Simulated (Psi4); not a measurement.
# OCS (carbonyl sulfide): r2SCAN/def2-TZVP

Aim: the vertical ionisation energy of OCS (carbonyl sulfide) at r2SCAN/def2-TZVP, from 2 runs. 

The results are computed with Psi4 1.11.

4 further runs of the same task are left out: 1 that didn't finish, 3 set aside as unsound or not needed.

**What was measured.**

NIST CCCBDB quotes, for the gas: dipole moment 0.71 D.

The runs below are set against these values where they give the same quantity.

### Step 1. Starting point

OCS has 3 atoms, charge 0, and is taken as a singlet. As SMILES, `O=C=S`. The coordinates come from a PBE0-D4/def2-TZVP relaxation.

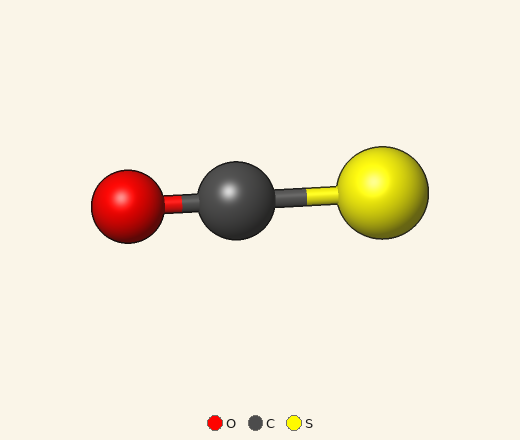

The structure, seen from a chosen angle (oxygen red, carbon dark grey, sulfur yellow).

### Step 2. Energy and forces at r2SCAN/def2-TZVP

Input file cos.xyz:

```xyz
3
COS
O      0.921990     0.684410     0.582150
C      0.096740     0.071800     0.061080
S     -1.018720    -0.756210    -0.643230
```

Input file job.py:

```python
import psi4

psi4.set_memory(2200000000)
psi4.set_num_threads(1)
psi4.set_output_file('cos.out', False)

with open('cos.xyz') as f:
    atoms = ''.join(f.readlines()[2:])
molecule = psi4.geometry('0 1\n' + atoms + 'symmetry c1\nno_reorient\nno_com')

psi4.set_options({
    'basis': 'def2-TZVP',
    'reference': 'rks',
    'puream': True,
    'e_convergence': 1e-09,
    'd_convergence': 1e-08,
    'scf_type': 'pk',
    'dft_radial_points': 99,
    'dft_spherical_points': 590,
})

E, wfn = psi4.gradient('r2scan', molecule=molecule, return_wfn=True)
psi4.oeprop(wfn, 'LOWDIN_CHARGES', 'DIPOLE', 'MAYER_INDICES', title='R2SCAN')
print('gradient / Eh bohr^-1')
print(E.np.round(6))
print(f'energy = {wfn.energy():.10f} Eh')
```

Started as:

```
$ python job.py
```

cos.out:

```text
[...]
  Running in c1 symmetry.
[...]
  Nuclear repulsion =   79.654995893813862
[...]
  Multiplicity = 1
[...]
  Nalpha       = 15
  Nbeta        = 15
[...]
    Number of basis functions: 99
[...]
   @RKS iter   1:  -511.32145912111031   -9.21444e-02   7.22925e-03 DIIS/ADIIS
[...]
   @RKS iter  11:  -511.52120070198657   -2.01226e-11   7.92030e-09 DIIS
[...]
    Orbital Energies [Eh]
    ---------------------
    Doubly Occupied:
       1A    -88.570589     2A    -19.038171     3A    -10.190760
       4A     -7.884725     5A     -5.830117     6A     -5.823965
       7A     -5.823965     8A     -1.108704     9A     -0.789348
      10A     -0.517512    11A     -0.448798    12A     -0.448798
      13A     -0.444336    14A     -0.284504    15A     -0.284504
[...]
  @RKS Final Energy:  -511.52120070198657
   => Energetics <=
    Nuclear Repulsion Energy =             79.6549958938138616
    One-Electron Energy =                -862.0640895761106322
    Two-Electron Energy =                 310.4802934777947598
    DFT Exchange-Correlation Energy =     -39.5924004974845474
    Empirical Dispersion Energy =           0.0000000000000000
    VV10 Nonlocal Energy =                  0.0000000000000000
    Total Energy =                       -511.5212007019865723
[...]
  -Total Gradient:
     Atom            X                  Y                   Z
    ------   -----------------  -----------------  -----------------
       1       -0.009398582958    -0.006975395844    -0.005934296040
       2        0.008347509647     0.006194097330     0.005270603185
       3        0.001169396890     0.000869142107     0.000738403661
[...]
 Multipole Moments:
 ------------------------------------------------------------------------------------
     Multipole            Electronic (a.u.)      Nuclear  (a.u.)        Total (a.u.)
 ------------------------------------------------------------------------------------
 L = 1.  Multiply by 2.5417464519 to convert [e a0] to [Debye]
 Dipole X            :         15.5747405          -15.7662874           -0.1915469
 Dipole Y            :         11.5614113          -11.7036030           -0.1421917
 Dipole Z            :          9.8341329           -9.9550772           -0.1209444
 Magnitude           :                                                    0.2674626
[...]
```

On the terminal:

```text
gradient / Eh bohr^-1
[[-0.009399 -0.006975 -0.005934]
 [ 0.008348  0.006194  0.005271]
 [ 0.001169  0.000869  0.000738]]
energy = -511.5212007020 Eh
```

Run time: 29 s. Hardware: 1 thread of AMD EPYC 7B13 (Zen 3), shared host; peak memory 0.9 GiB.

### Step 3. The doublet cation: a single-point energy at U-r2SCAN/def2-TZVP

Input file run.py:

```python
import psi4

psi4.set_memory(2200000000)
psi4.set_num_threads(1)
psi4.core.set_output_file('cos.out', False)

geom = psi4.geometry("""
1 2
O      0.921990     0.684410     0.582150
C      0.096740     0.071800     0.061080
S     -1.018720    -0.756210    -0.643230
units angstrom
symmetry c1
no_reorient
no_com
""")

psi4.set_options({
    'basis': 'def2-TZVP',
    'reference': 'uks',
    'puream': True,
    'e_convergence': 1e-09,
    'd_convergence': 1e-08,
    'scf_type': 'pk',
    'dft_radial_points': 99,
    'dft_spherical_points': 590,
    'maxiter': 100,
})

e_tot, wfn = psi4.energy("r2scan", molecule=geom, return_wfn=True)
psi4.oeprop(wfn, "MULLIKEN_CHARGES", "QUADRUPOLE", "LOWDIN_CHARGES", title="R2SCAN")
print(f'total energy {e_tot:.8f} hartree = {e_tot * 27.211386:.5f} eV')
```

Started as:

```
$ python run.py
```

cos.out:

```text
[...]
  Running in c1 symmetry.
[...]
  Nuclear repulsion =   79.654995893813862
[...]
  Multiplicity = 2
[...]
  Nalpha       = 15
  Nbeta        = 14
[...]
    Number of basis functions: 99
[...]
   @UKS iter   1:  -510.95652790809993    2.72787e-01   6.02683e-03 DIIS/ADIIS
[...]
   @UKS iter  14:  -511.10740967096302   -2.50111e-12   3.29842e-09 DIIS
[...]
   @S^2 Observed:                7.663554276E-01
[...]
  @UKS Final Energy:  -511.10740967096302
   => Energetics <=
    Nuclear Repulsion Energy =             79.6549958938138616
    One-Electron Energy =                -852.5378121813554344
    Two-Electron Energy =                 301.0348364334205939
    DFT Exchange-Correlation Energy =     -39.2594298168420579
    Empirical Dispersion Energy =           0.0000000000000000
    VV10 Nonlocal Energy =                  0.0000000000000000
    Total Energy =                       -511.1074096709630226
[...]
 Multipole Moments:
 ------------------------------------------------------------------------------------
     Multipole            Electronic (a.u.)      Nuclear  (a.u.)        Total (a.u.)
 ------------------------------------------------------------------------------------
 L = 1.  Multiply by 2.5417464519 to convert [e a0] to [Debye]
 Dipole X            :         14.7600304          -15.7662874           -1.0062570
 Dipole Y            :         10.9566337          -11.7036030           -0.7469693
 Dipole Z            :          9.3197143           -9.9550772           -0.6353630
 Magnitude           :                                                    1.4050632
 L = 2.  Multiply by 1.3450342976 to convert [e a0^2] to [Debye ang]
 Quadrupole XX       :        -95.3235429           83.7819063          -11.5416365
 Quadrupole XY       :        -60.3363637           62.1925545            1.8561909
[...]
  Mulliken Charges: (a.u.)
   Center  Symbol    Alpha    Beta     Spin     Total
       1     O     4.08240  3.79286  0.28954  0.12473
       2     C     2.75419  2.86873 -0.11454  0.37708
       3     S     8.16341  7.33841  0.82500  0.49818
   Total alpha = 15.00000, Total beta = 14.00000, Total charge =  1.00000
  Lowdin Charges: (a.u.)
   Center  Symbol    Alpha    Beta     Spin     Total
       1     O     3.88993  3.65194  0.23799  0.45813
       2     C     3.24115  3.19945  0.04170 -0.44061
       3     S     7.86891  7.14860  0.72031  0.98248
[...]
```

Standard output:

```text
total energy -511.10740967 hartree = -13907.94101 eV
```

Run time: 40 s. Hardware: 1 thread of AMD EPYC 7B13 (Zen 3), shared host; peak memory 0.9 GiB.

### Step 4. Outcome

Level: r2SCAN/def2-TZVP.

| quantity | value |
| --- | --- |
| singlet OCS: total energy | -511.52120 Eh |
| singlet OCS: dipole moment | 0.68 D |
| singlet OCS: HOMO energy | -7.74 eV |
| singlet OCS: LUMO energy | -1.60 eV |
| singlet OCS: HOMO–LUMO gap | 6.14 eV |
| singlet OCS: largest force on an atom | 0.675 eV/Å |
| doublet cation: total energy | -511.10741 Eh |
| doublet cation: HOMO energy (highest over α and β) | -15.58 eV |
| doublet cation: LUMO energy (lowest over α and β) | -14.65 eV |
| doublet cation: ⟨S²⟩ | 0.766 |
| vertical ionisation energy (to the doublet cation) | 11.260 eV |

What this shows: The vertical ionisation energy comes to 11.26 eV (1086 kJ/mol). The largest force (singlet OCS) is 0.67 eV/Å: the shape isn't a stationary point for this species at this level. The negative HOMO energy of the first species, 7.74 eV, lies 3.52 eV below that difference. At r2SCAN/def2-TZVP: Experiment gives 0.71 D for the dipole moment (NIST CCCBDB), so the computed value is 0.03 D (4 %) too low.
